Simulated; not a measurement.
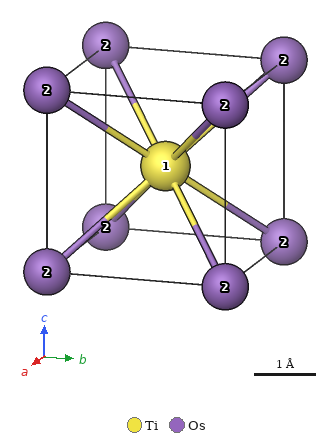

*The structure as given in the input (ball-and-stick view of the cell of the calculation, seen slightly off an axis; atoms are numbered from 1 in the order of the input). An atom can appear more than once, as a periodic image.*

Near neighbours in the periodic cell (some may lie outside the picture): Ti has 8 Os at 2.67 Å; Os has 8 Ti at 2.67 Å.

## Single-point calculation, with input and output: TiOs

- system: TiOs (2 atoms in the cell)
- method: DFT, r2SCAN, plane waves, PAW, no spin polarisation

The structure derives from an entry of the Crystallography Open Database. Figures and captions count atoms from 1; the log counts them from 0 in places.

**Input file**
```yaml
crystal:
  lattice:
    - [3.0799995783, 0.0, 0.0]
    - [0.0, 3.0799995783, 0.0]
    - [0.0, 0.0, 3.0799995783]
  atoms:
    - { symbol: Ti, position: [0.5, 0.5, 0.5] }
    - { symbol: Os, position: [0.0, 0.0, 0.0] }
  symmetry: { detect: false }
basis:
  ecutwfc: 500
  ecutrho_ratio: 4
kpoints:
  mp_grid: { grid: [12, 12, 12] }
hamiltonian:
  xc: r2scan
scf:
  occupations: { method: fermi_dirac, width: 0.2 }
output:
  forces: true
  stress: true
```

Hardware: 4 threads of Arm Neoverse V2, 24 GiB of memory available, shared host.

Launched with:
```bash
dft run input.yaml --threads 4 --pin off --max-ram 9216MiB --backend cpu --events-out ev --progress --plain --runs-dir out
```

**The program's output**
```
band count auto-derived: 19 (N_el = 28.0; filled up to band 14; 18 by the electrons, moments and atoms)
Engine: dft, aarch64-unknown-linux-gnu
Pseudopotentials: kind: paw
Pseudopotential: Ti, paw, valence charge 12, recommended cutoff 500 eV (meta_gga), Ti.paw
Pseudopotential: Os, paw, valence charge 16, recommended cutoff 500 eV (meta_gga), Os.paw
Functional definition: r2SCAN
  parameter k0 = 0.174
  parameter k1 = 0.065
  parameter a1 = 4.9479
  exchange = r2scan_x(k0 = k0, k1 = k1, a1 = a1)
  correlation = r2scan_c
Crystal: 2 atoms, lattice volume = 29.218 Å³
Basis set: ecut = 500 eV, 739 PW (Γ), exchange–correlation on 96×96×96 points (64 copies of the dense FFT grid, shifted against one another)
Bands: 19, of which v1, the nominal top of the filled ones, is band 14 counted from 1 (13 counted from 0)
Symmetry: 1 space group operations
k-points: 868 of 1728 (time reversal used)
Non-local potential: Ti, projectors of the file, l = 0: 3, l = 1: 2, l = 2: 3, l = 3: 1
Non-local potential: Os, projectors of the file, l = 0: 3, l = 1: 2, l = 2: 2, l = 3: 1
PAW form: soft (Blöchl's): semilocal exchange-correlation on the pseudo side does not see the compensation charge
PAW frozen core: Ti, regenerated for the run's functional (the file was generated under x = pbe(κ = 0.804, μ = 0.2195149727645171), c = pbe(β = 0.06672455060314922))
PAW frozen core: Os, regenerated for the run's functional (the file was generated under x = pbe(κ = 0.804, μ = 0.2195149727645171), c = pbe(β = 0.06672455060314922))
PAW one-centre angular grid: Ti, 590 points (default); XC on 160 Gauss nodes
PAW one-centre angular grid: Os, 590 points (default); XC on 160 Gauss nodes
Initial density: superposition of atomic densities (neutral atoms: chi_scale 0, normalization atom), corrected by the library's trained network
Initial wavefunctions: pseudopotential atomic-orbital guess
Functional: x = r2scan, c = r2scan; τ floored in thin density (d = 2e-4 eV/Å³)
SCF iter   1: F=—  HF=-13903.676681 eV  |F-HF|=—  |Δ(HF+E_count)|=         —  Δρ=3.37e-2  dr2=5.38e-1  dr2_τ=8.32e-2  ethr=1.77e-3  ⟨swp⟩=4.6  Hψ=61721  notcnv=0
preconditioner: auto → none  [metal: Δε(μ)=0.179 eV  Ē_g=5.917 eV  σ=0.200 eV  W_gap=0.22  n_scr=6 (ndim 8)  ℏωp=23.8 eV  f_vac=0.000  D(μ)=0.34/eV (n_scr^D=0)  sad-step TF]
SCF iter   2: F=—  HF=-13903.661427 eV  |F-HF|=—  |Δ(HF+E_count)|=   1.53e-2  Δρ=1.57e-2  dr2=9.94e-2  dr2_τ=5.17e-2  ethr=1.77e-3  ⟨swp⟩=2.0  Hψ=25931  notcnv=0
SCF iter   3: F=—  HF=-13903.656564 eV  |F-HF|=—  |Δ(HF+E_count)|=   4.86e-3  Δρ=3.51e-3  dr2=9.43e-4  dr2_τ=2.09e-4  ethr=3.55e-4  ⟨swp⟩=2.0  Hψ=20297  notcnv=0
SCF iter   4: F=—  HF=-13903.658156 eV  |F-HF|=—  |Δ(HF+E_count)|=   1.59e-3  Δρ=2.02e-3  dr2=2.29e-3  dr2_τ=1.73e-4  ethr=3.37e-6  ⟨swp⟩=2.0  Hψ=25122  notcnv=0
SCF iter   5: F=—  HF=-13903.657885 eV  |F-HF|=—  |Δ(HF+E_count)|=   2.71e-4  Δρ=1.46e-4  dr2=5.18e-6  dr2_τ=7.62e-7  ethr=3.37e-6  ⟨swp⟩=2.1  Hψ=19819  notcnv=0
SCF iter   6: F=—  HF=-13903.657877 eV  |F-HF|=—  |Δ(HF+E_count)|=   7.95e-6  Δρ=2.08e-4  dr2=2.12e-5  dr2_τ=1.16e-6  ethr=1.85e-8  ⟨swp⟩=2.0  Hψ=29543  notcnv=0
SCF iter   7: F=-13903.657875 eV  HF=-13903.657875 eV  |F-HF|=8.13e-10  |Δ(HF+E_count)|=   2.37e-6  Δρ=6.62e-6  dr2=8.85e-9  dr2_τ=1.90e-9  ethr=3.57e-10  ⟨swp⟩=3.1  Hψ=64472  notcnv=0
SCF 1 converged in 7 iterations: F = -13903.657875 eV  dr2 = 8.85e-9
  greatest PAW one-centre occupation: 1.000 electrons in one spin orbital (limit 2), on the Ti atom at site 0 (counted from 0), in its partial waves of l = 1
```

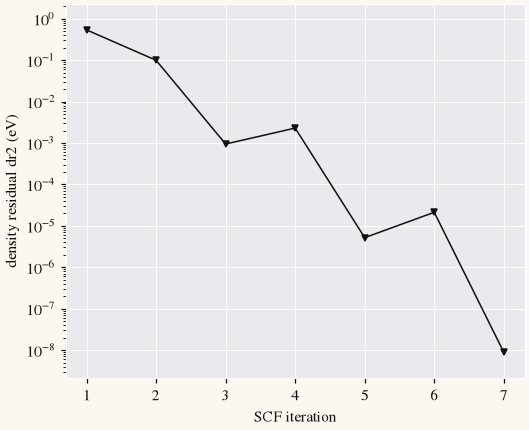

*Convergence of the self-consistent field: density residual dr2 against the SCF iteration.*

The residual falls unevenly and jumps up by a factor of two or more 2 times on the way down.

```
SCF converged after 7 iterations
Free energy (F): -13903.657875 eV
Harris-Foulkes:  -13903.657875 eV  (|F-HF|=8.13e-10)
Internal energy: -13903.596294 eV  (E = F + TS)
E sigma→0 (E₀):  -13903.627084 eV
Entropy (-TS):   -0.061581 eV (-30.791 meV/atom)
Fermi energy:    20.271724 eV
--- Per-component energies (eV) ---
  E_band       = -254.637543
  E_kinetic    = 837.587057
  E_local      = -1579.363266  (includes V_loc(G=0)·N_el)
  E_nonlocal   = 3.883165
  E_hartree    = 650.253069
  E_xc         = -347.351502
  E_vxc        = -449.087701  (∫ρ·V_xc dr)
  E_paw        = -10095.123726  (= ΣΔE_a)
  E_vpaw       = -395.776207  (= ΣTr[D̂ρ^β])
  E_aug_tail   = -0.000098  (compensation charges beyond the density's cutoff)
  E_vtau       = 27.615158  (kinetic-family band-sum trace: ∫τ·v_τ [+ j·A + Jᵃ·Aᵃ] dr)
  E_ewald      = -3372.842523
  E_core_change = -0.638470  (= ΣΔE_core)
  E_smearing   = -0.061581  (= −TS)
  E_closure    = 0.000000  (closes the sum)
  Σ components = -13903.657875   (vs F -13903.657875, Δ=0.00e0)
--- Forces (eV/Å), atoms counted from 1 ---
  atom   1  Ti    -0.00000000    -0.00000002    -0.00000002
  atom   2  Os     0.00000002     0.00000001    -0.00000003
  max |Σ_I F_I| component: 4.58e-8 eV/Å
--- Stress (GPa, compression-positive) ---
        0.162667       0.000000      -0.000000
        0.000000       0.162668      -0.000000
       -0.000000      -0.000000       0.162668
  P = ⅓ Tr σ = 0.1627 GPa (1.627 kbar)
```

**Key numbers**

- outcome: converged
- space group (tolerance 0.01 Å): Pm-3m (221)
- electrons treated: 28
- free energy: −13903.6579 eV
- Fermi energy: 20.272 eV
- pressure: 0.16 GPa
- largest force (length of the vector): under 0.001 eV/Å
- wall time: 21 s (CPU time 82 s)
- peak memory: 0.92 GiB

Settings chosen away from the usual ones: crystal.symmetry = {"detect": false}, scf.occupations.method = "fermi_dirac", scf.occupations.width = 0.2. These settings are looser than, or depart from, a standard set-up, so the numbers are not reference values for this system. Spin–orbit coupling is left out, which matters for Os.
